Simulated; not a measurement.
# Lu_Sr-I_O (+1) in a 54-atom cell of SrO (Fm-3m), part 2 of 2

Aim: the structure, spin and electronic states of Lu_Sr-I_O in SrO (Fm-3m) with charge +1. The model is a cell of 54 host atoms with 1 Sr and 1 O taken out and 1 Lu and 1 I put in.

Plane-wave PAW DFT, r2SCAN; relaxation and single points of a defect supercell at fixed charge in a uniform background.

So far: The structure; Relaxing the atoms, r2SCAN.

## (2) Relaxing the atoms, r2SCAN (continued)

Level of this step: plane-wave PAW DFT, r2SCAN; relaxation of all atoms of a defect supercell at fixed charge in a uniform background; PAW set soft_1.

Relaxation path:

| step | energy less that of the first step (eV) | largest force component (eV/Å) |
| --- | --- | --- |
| 1 | 0.0000 | 7.9202 |
| 2 | -4.8395 | 2.7880 |
| 3 | -6.3757 | 2.4697 |
| 4 | -6.8622 | 0.5827 |
| 5 | -6.9488 | 0.2269 |
| 6 | -6.9650 | 0.0880 |
| 7 | -6.9693 | 0.0210 |
| 8 | -6.9696 | 0.0065 |

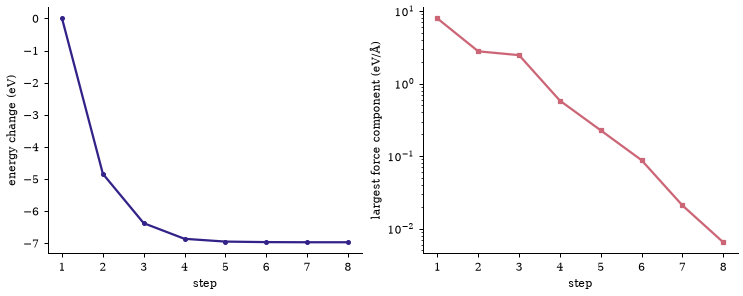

Energy and largest force along the relaxation.

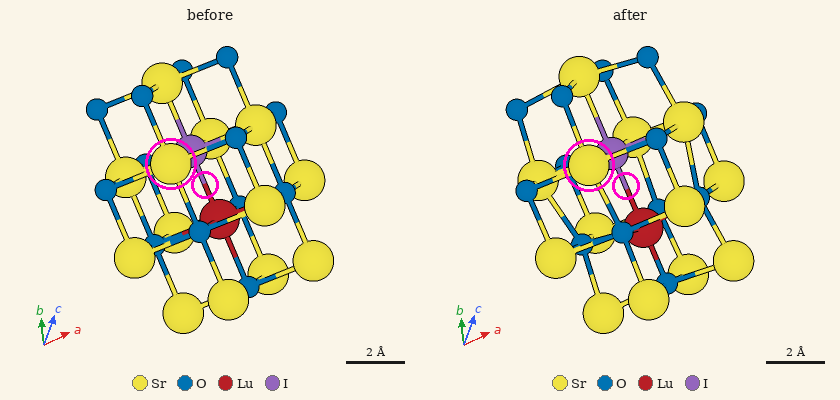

Before and after: the atoms that start within 5 Å of the centre. Sr11, which moves most, is ringed if it is among them. A ring with no atom in it marks the empty centre.

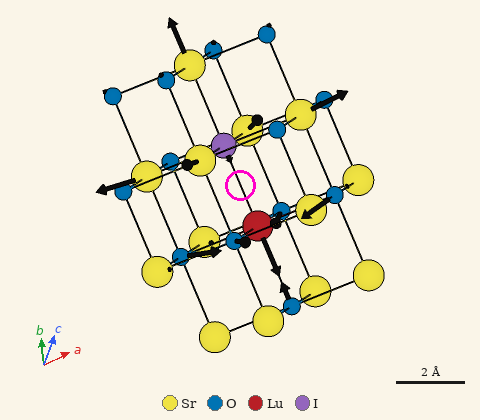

Displacements in the relaxation from the typed sites near the centre, exaggerated, the mean shift taken out; the longest in the cell stands for 0.32 Å. A ring marks the centre wherever it is empty.

The atoms that moved most (Å, from the sites as typed, ahead of the random displacement, the mean shift of all atoms taken out):

| atom | dx | dy | dz | length |
| --- | --- | --- | --- | --- |
| Sr11 | 0.024 | 0.007 | -0.320 | 0.321 |
| Sr15 | 0.025 | -0.319 | 0.006 | 0.320 |
| Sr29 | 0.025 | 0.319 | -0.010 | 0.320 |
| Sr33 | 0.023 | -0.010 | 0.319 | 0.320 |
| Lu27 | -0.313 | 0.001 | 0.002 | 0.313 |
| Sr17 | 0.290 | -0.002 | -0.001 | 0.290 |
| O52 | -0.059 | 0.005 | -0.265 | 0.272 |
| O48 | -0.059 | -0.262 | 0.004 | 0.269 |

The largest force component ends at 0.0065 eV/Å, within the tolerance of 0.02 eV/Å. The energy fell by 6.97 eV, counted from the randomly displaced start.

The atoms nearest to the centre after the run:

| atom | distance (Å) |
| --- | --- |
| I36 | 1.228 |
| Lu27 | 1.603 |
| O52 | 2.675 |
| O48 | 2.677 |
| O30 | 2.685 |
| O34 | 2.687 |
| Sr29 | 3.178 |
| Sr33 | 3.179 |
| Sr11 | 3.188 |
| Sr15 | 3.189 |

## (3) Single point on the relaxed structure

Defect states can disperse in a cell of this size, so the energy is taken again at a 2×2×2 shifted mesh, on the relaxed structure. This run also reports how far each state near the gap is spread, and the spin density at the nuclei.

The sampling is now a 2×2×2 shifted mesh.

Contents of qp1_M1.point/input.yaml:

```yaml
crystal:
  checkpoint: "../qp1_M1.relax.run"
  host: checkpoint
total_charge: 1
basis:
  ecutwfc: 500
  xc_grid: 2
hamiltonian:
  xc: r2scan
  pseudopotentials: { kind: paw, paw: { folder: soft_1 } }
kpoints:
  mp_grid: { grid: [2, 2, 2], shift: [0.5, 0.5, 0.5] }
magnetization:
  spin_polarized: true
  initial_magnetization: 1
  spin_locking: { lock_magnetization: hard }
scf:
  occupations: { method: fermi_dirac, width: 0.01 }
  max_iter: 60
output:
  forces: true
  eigenvalues: true
  charged_corrections:
    epsilon: 3.86
    static_epsilon: 21.43
    defect_position: [0.416667, 0.583333, 0.583333]
  eigenstates: { localisation: true }
  populations: true
  efg: {}
checkpoint:
  read: "../qp1_M1.relax.run"
  write: "../qp1_M1.point.run"
  compress: false
  write_wavefunctions: false
  write_every: 100000
```

Command:

```console
$ dft run input.yaml --threads 4 --pin off --max-ram 15073MiB --backend cpu --events-out ev --progress --plain --runs-dir out
```

Numbers of over 12 decimals in the logs are rounded to 6 here.

What it wrote:

```text
[...]
crystal.checkpoint: the structure is that of <dir>, a `relax` run, at its step 8: its result, under r2scan at a charge of 1 e; 54 atoms read, 0 with a starting moment; crystal.structure_sha256 for this input is
Lu: projections on atomic orbitals take those of the free atom [Kr 4d10] 4f14 5s2 5p6 5d1 6s2, of charge +0.00 (hamiltonian.pseudopotentials.projection_atoms); the dataset's partial waves leave at most 4.6e-5 of an orbital's norm unspanned inside its sphere
Sr, I, Lu: output.efg is read without spin–orbit coupling, which moves field gradients at and beside such atoms by some per cent and up to a factor of two; PAW files take it under magnetization.noncollinear and magnetization.spin_orbit
[...]
Crystal: 54 atoms, lattice volume = 927.516 Å³
Basis set: ecut = 500 eV, 23505 PW (Γ), exchange–correlation on 160×160×160 points (8 copies of the dense FFT grid, shifted against one another)
Bands: 283, of which v1, the nominal top of the filled ones, is band 229 counted from 1 (228 counted from 0)
Symmetry: 1 space group operations
[...]
k-points: 4 of 8 (time reversal used)
[...]
Stability of the state it starts from, as read at its close in the collinear treatment: not read, because the mixer in use, unlike msr1, does not test its closes by its own steps (another_mixer); its run was given moments
Starting moments: Σ|m| = 1 μB on 54 of 54 sites; this step starts from the density that it was given
[...]
SCF iter  10: F=-129586.425640 eV  HF=-129586.425640 eV  |F-HF|=1.54e-9  |Δ(HF+E_count)|=   1.34e-8  Δρ=6.45e-7 (↑6.45e-7 ↓6.42e-7)  dr2=7.67e-9  dr2_τ=1.72e-10  dr2_m=7.31e-11  M=1.000 μB ∫|m|=1.126 μB  ethr=1.09e-11  ⟨swp⟩=4.1  Hψ=6686  notcnv=0
SCF 1 converged in 10 iterations: F = -129586.425640 eV  dr2 = 7.67e-9
[...]
this state was not tested for a lower state beside it, because the mixer in use, unlike msr1, does not test its closes by its own steps (another_mixer; see scf.mixing.algorithm and scf.lower_state_search)
SCF converged after 10 iterations
Magnetization: 1.0000 μB (229.0000 up, 228.0000 down)
Absolute magnetization: 1.1219 μB (∫|ρ↑−ρ↓|, with the PAW one-centre terms)
[...]
Per-site moments (μB) at R_I (Å): [(0.0088394, 1.056023), (-0.0018696, 0.977572), (0.0080858, 1.065522), [... 51 left out ...]
Free energy (F): -129586.425640 eV
[...]
Internal energy: -129586.424467 eV  (E = F + TS)
E sigma→0 (E₀):  -129586.425053 eV
Entropy (-TS):   -0.001173 eV (-0.022 meV/atom)
Fermi energy:    12.007256 (↑ 12.093802, ↓ 9.967018) eV
[...]
--- Forces (eV/Å), atoms counted from 1 ---
  atom   1  Sr    -0.00576175    -0.01554340    -0.01993095
  atom   2  O     -0.01496787    -0.00602791     0.00430661
  [... 8 atoms left out ...]
  atom  11  Sr    -0.00261474    -0.04634300     0.06165523
  [... 3 atoms left out ...]
  atom  15  Sr    -0.00856912     0.05807410    -0.03830372
  [... 11 atoms left out ...]
  atom  27  Lu    -0.03727787    -0.00655705    -0.01773558
  [... 1 atom left out ...]
  atom  29  Sr    -0.00445976    -0.05087349     0.05573967
  atom  30  O      0.00691739     0.04332876    -0.02256669
  [... 2 atoms left out ...]
  atom  33  Sr     0.00228460     0.04868511    -0.05475085
  atom  34  O      0.00134808    -0.01830763     0.04681622
  [... 1 atom left out ...]
  atom  36  I      0.00189629    -0.00246745    -0.00404873
  [... 11 atoms left out ...]
  atom  48  O      0.01485888     0.02322962    -0.03104268
  [... 3 atoms left out ...]
  atom  52  O      0.01420221    -0.03428891     0.03319852
  [... 2 atoms left out ...]
  max |Σ_I F_I| component: 9.63e-3 eV/Å
--- PAW observables at the nuclei: V_zz in 10²¹ V/m², potentials from the cell's mean, atoms counted from 1 ---
  [... 20 lines on atoms farther from the defect left out ...]
  atom  11  Sr V_zz =    -5.674224   η = 0.8065   by run symmetry: allowed
            electrostatic potential = -5511.682820 V   contact ρ = 414136.642132 e/Å³   contact ρ_s (e/Å³): all electrons -0.066200, valence -0.075805
  [... 6 lines on atoms farther from the defect left out ...]
  atom  15  Sr V_zz =    -5.669272   η = 0.8009   by run symmetry: allowed
[...]
atom  27  Lu V_zz =    +1.025409   η = 0.5076   by run symmetry: allowed
[...]
atom  29  Sr V_zz =    -5.657071   η = 0.8235   by run symmetry: allowed
[...]
atom  30  O  V_zz =    +1.965833   η = 0.3911   by run symmetry: allowed
[...]
atom  33  Sr V_zz =    -5.689835   η = 0.8154   by run symmetry: allowed
[...]
atom  34  O  V_zz =    +1.956837   η = 0.3950   by run symmetry: allowed
[...]
atom  36  I  V_zz =    +6.955514   η = 0.0661   by run symmetry: allowed
[...]
atom  48  O  V_zz =    +1.943559   η = 0.3900   by run symmetry: allowed
[...]
atom  52  O  V_zz =    +1.926661   η = 0.3877   by run symmetry: allowed
[...]
--- Charged-cell corrections in eV (Makov–Payne, q = +1.000 e, ε = 3.860 of the electrons, 21.430 with the ions) ---
[...]
E_corr1          = +0.552417  (monopole, q²α_M/2εL)
  F Makov-Payne    = n/a  (the rows are of the electrons' constant alone; dft place-levels tells what screens the charge)
[...]
--- Band table (eV; the first three rows and the last of 8) ---
[...]
[... further k-points left out ...]
--- Löwdin populations: 54 sites ---
  site symbol       q [e]    m [muB]
     0     Sr      8.3274     0.0010
     1      O      7.3707    -0.0025
  [... 8 atoms left out ...]
    10     Sr      8.3225     0.0018
  [... 3 atoms left out ...]
    14     Sr      8.3224     0.0017
  [... 11 atoms left out ...]
    26     Lu     24.3422     0.0568
  [... 1 atom left out ...]
    28     Sr      8.3226     0.0019
    29      O      7.1886    -0.0005
  [... 2 atoms left out ...]
    32     Sr      8.3226     0.0019
    33      O      7.1882    -0.0004
  [... 1 atom left out ...]
    35      I     17.3780    -0.0016
  [... 11 atoms left out ...]
    47      O      7.1876    -0.0009
  [... 3 atoms left out ...]
    51      O      7.1864    -0.0009
  [... 2 atoms left out ...]
  spilling = 0.018186 (of n_electrons = 457.000000)
```

It took 4.5 min on 4 threads of Arm Neoverse V2, shared host; peak memory 6.9 GiB.

Reading the cycles: dr2 is the Hartree energy of the density residual (eV), the measure of convergence; HF is the Harris–Foulkes estimate of the energy, which meets the free energy F at convergence.

Under r2SCAN at a 2×2×2 shifted mesh the largest force component on this structure is 0.06 eV/Å.

From eigenstates.tsv, first k-point; energies on the run's zero. The participation number counts the atoms that a state is spread over, of 54; bands count from 0.

| spin | band | energy (eV) | occupation | participation | largest share on | share |
| --- | --- | --- | --- | --- | --- | --- |
| down | 222 | 7.867 | 1.00 | 19.5 | O28 | 0.11 |
| down | 223 | 7.896 | 1.00 | 13.0 | O10 | 0.14 |
| down | 224 | 7.898 | 1.00 | 18.0 | O42 | 0.11 |
| down | 225 | 7.909 | 1.00 | 13.1 | O28 | 0.13 |
| down | 226 | 7.978 | 1.00 | 13.8 | O10 | 0.12 |
| down | 227 | 7.992 | 1.00 | 17.7 | O28 | 0.09 |
| down | 228 | 12.122 | 0.00 | 47.8 | Sr33 | 0.03 |
| down | 229 | 12.162 | 0.00 | 47.1 | Sr13 | 0.03 |
| down | 230 | 12.264 | 0.00 | 44.4 | I36 | 0.05 |
| down | 231 | 12.583 | 0.00 | 45.6 | I36 | 0.04 |
| down | 232 | 12.592 | 0.00 | 46.8 | Sr29 | 0.04 |
| up | 223 | 7.895 | 1.00 | 12.9 | O10 | 0.14 |
| up | 224 | 7.898 | 1.00 | 18.1 | O42 | 0.11 |
| up | 225 | 7.909 | 1.00 | 13.2 | O28 | 0.13 |
| up | 226 | 7.979 | 1.00 | 13.9 | O10 | 0.12 |
| up | 227 | 7.993 | 1.00 | 17.7 | O28 | 0.09 |
| up | 228 | 12.067 | 0.94 | 47.7 | Sr33 | 0.03 |
| up | 229 | 12.121 | 0.06 | 46.9 | Sr13 | 0.03 |
| up | 230 | 12.222 | 0.00 | 44.1 | I36 | 0.05 |
| up | 231 | 12.537 | 0.00 | 46.7 | Sr33 | 0.04 |
| up | 232 | 12.543 | 0.00 | 45.5 | I36 | 0.04 |
| up | 233 | 12.793 | 0.00 | 50.6 | Sr49 | 0.03 |

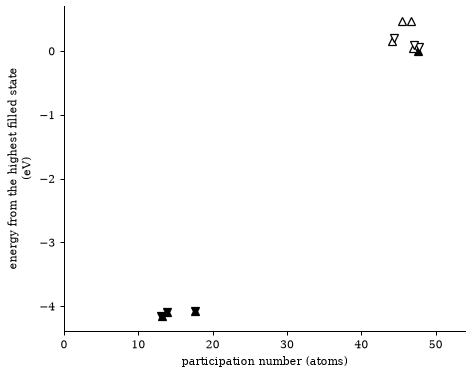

States next to the filling edge at the first k-point: energy against spread. Filled marks are occupied, open marks empty; triangles up and down are the spins.

Valence electrons by atom (Löwdin), nearest atoms first, with the excess over far atoms of the same element, which can also hold differences between inequivalent host sites (the log counts sites from 0):

| atom | distance from the centre (Å) | electrons | excess |
| --- | --- | --- | --- |
| I36 | 1.23 | 17.378 | - |
| Lu27 | 1.60 | 24.342 | - |
| O52 | 2.68 | 7.186 | -0.184 |
| O48 | 2.68 | 7.188 | -0.183 |
| O30 | 2.69 | 7.189 | -0.182 |
| O34 | 2.69 | 7.188 | -0.182 |
| Sr29 | 3.18 | 8.323 | -0.005 |
| Sr33 | 3.18 | 8.323 | -0.005 |

The atoms' spheres hold 0.22 of the 1 μB, none over 0.02 μB.

Contact couplings A = (2/3) μ0 ge μB gN μN ρs / (2S h), for each element's most abundant magnetic isotope:

| atom | isotope | distance from the centre (Å) | contact spin density (e/Å³) | A (MHz) |
| --- | --- | --- | --- | --- |
| I36 | 127I | 1.23 | -0.344 | -45.9 |
| Lu27 | 175Lu | 1.60 | -0.152 | -11.5 |
| Sr17 | 87Sr | 4.16 | -0.0901 | 2.6 |
| Sr5 | 87Sr | 5.32 | -0.0825 | 2.4 |
| Sr13 | 87Sr | 5.32 | -0.0818 | 2.4 |
| Sr41 | 87Sr | 5.31 | -0.0818 | 2.4 |
| Sr49 | 87Sr | 5.32 | -0.0815 | 2.3 |
| Sr29 | 87Sr | 3.18 | -0.0739 | 2.1 |
| Sr33 | 87Sr | 3.18 | -0.0736 | 2.1 |
| Sr15 | 87Sr | 3.19 | -0.0665 | 1.9 |

From the caveats of place-levels on the r2SCAN run of this state at a 2×2×2 shifted mesh, each cut to its opening words:

- charge +1 (1 μB): how wide its charge is, is not read beside other atoms or cores, and a band state would take no correction
- charge +1 (1 μB): its alignment with the host at atomic sites is doubtful: the cell is too small to show whether the defect's potential has decayed: take a larger one
- charge +1 (1 μB): the far atoms show a dipole or second moment of the defect's charge, for which the correction takes or leaves out 4.174 eV: further moments aren't read, and [...]
- charge +1 (1 μB): its moments are held at its close (magnetization.spin_locking), by a field of 0.073 eV a Bohr magneton, and its energy and levels are of the state that this [...]
- charge +1 (1 μB): flagged: stability check not made

## (4) What came out

```
charge                                                                 : +1
total moment                                                           : 1.00 μB, locked in the input
energy gained in the first finished relaxation of this state as set up : 6.97 eV, from the randomly displaced start
largest displacement from the ideal sites                              : 0.32 Å
atoms nearest to the centre                                            : I 1.23, Lu 1.60, O 2.68, O 2.68, O 2.69, O 2.69 Å
states at the filling edge                                             : highest filled above lowest empty
```

**Reading.** At charge +1 the cell relaxes by 6.97 eV from its start (a figure that depends in part on that start) in its first finished relaxation; after the last one (r2SCAN) atoms stand up to 0.32 Å from the ideal sites. place-levels (r2SCAN) holds charge +1 at 1 μB, and puts (+2/+1) at 3.66 eV and (+1/0) at 3.81 eV (no change of the lowest state) above the valence top, with a gap of 3.80 eV. The energy fell by 6.970 eV from the randomly displaced start; against the sites as typed, Sr11 ends farthest off, by 0.32 Å, once the mean shift is taken out. Against a neutral run at the same places, place-levels reads the difference in charge as wide (3.96 Å where it is widest against the cell, wide from 1.55 Å); the carrier so read can be that of either run. Under r2SCAN at a 2×2×2 shifted mesh, the highest filled level lies above the lowest empty one, over k-points or spin channels, under a smearing of 0.01 eV. Under r2SCAN the spin or a carrier reads as spread out; as far as it is, those hyperfine couplings shrink as the cell grows and aren't those of a centre alone. Keep in mind: r2SCAN makes the gap too small and tends to spread out bound carriers; spin–orbit coupling, which can matter with heavy atoms, is left out.

[Logs are printed without paths, hosts, clocks, repeated set-up lines and the standing remarks that a program may print on its own settings, such as how far it seeks lower states.]

[Hosts, paths, dates, database ids (printed as entryN), source tags and the programs' standing remarks are cut or masked in the printed files.]

[A defect's name tells the site on which it was built; relaxed atoms can leave that site.]

[For some hosts the program warned that the k-mesh of the response run may be too coarse for force constants and the static dielectric constant; such warnings are not shown here.]
